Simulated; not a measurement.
# From density of states to photoemission: InSe

InSe, hexagonal, space group P6̄m2 (No. 187); a = 4.047 Å and c = 18.052 Å. An LDA calculation by the program (a plane-wave cutoff of 420 eV and 12 × 12 × 2 k-points); the density of states was taken on 12 × 12 × 4 k-points. Each shell's density of states is weighted with its atomic cross section and its angular factor (linearly polarised light, analyser at 10°) and broadened (Gaussian of 0.1 eV, Lorentzian of 0.2 eV growing by 0.08 eV per eV of depth).

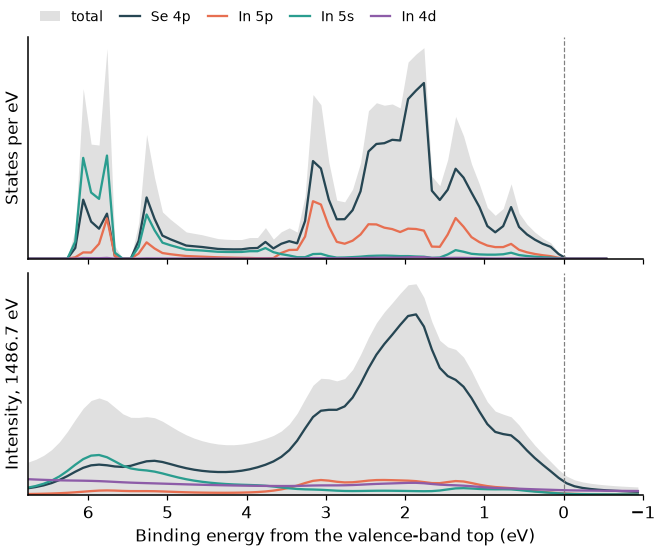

Of the filled states in the plot 19 % are In 5p, but they give 8 % of the intensity that these states yield at 1486.7 eV, since their cross section per electron is small. In the plot the spectrum peaks at 1.9 eV (Se 4p, 84 %) and 5.9 eV (a mix, In 5s first with 41 %). Another strong line lies outside the plot: In 4d at 14.2 eV. Measured levels of such inner shells lie deeper. Spin–orbit coupling, left out here, splits the In 4d line. With the lifetime broadening chosen here, its tail reaches into the plot and counts in the shares. Deeper filled states (mostly Se 4s, near 12.4 eV) aren't shown.

Measured spectra hold satellites and a background too, and their peaks are shifted by self-energy effects. Spin–orbit coupling is left out; with Se and In it would split and shift some states.

The run (SCF, fields at the nuclei and DOS, LDA, InSe, 8 atoms, k-mesh 12×12×2, cutoff 420 eV, dense mesh 12×12×4) took 13 s on 8 threads of Intel Xeon Platinum 8581C at 2.10GHz (Emerald Rapids), shared host.
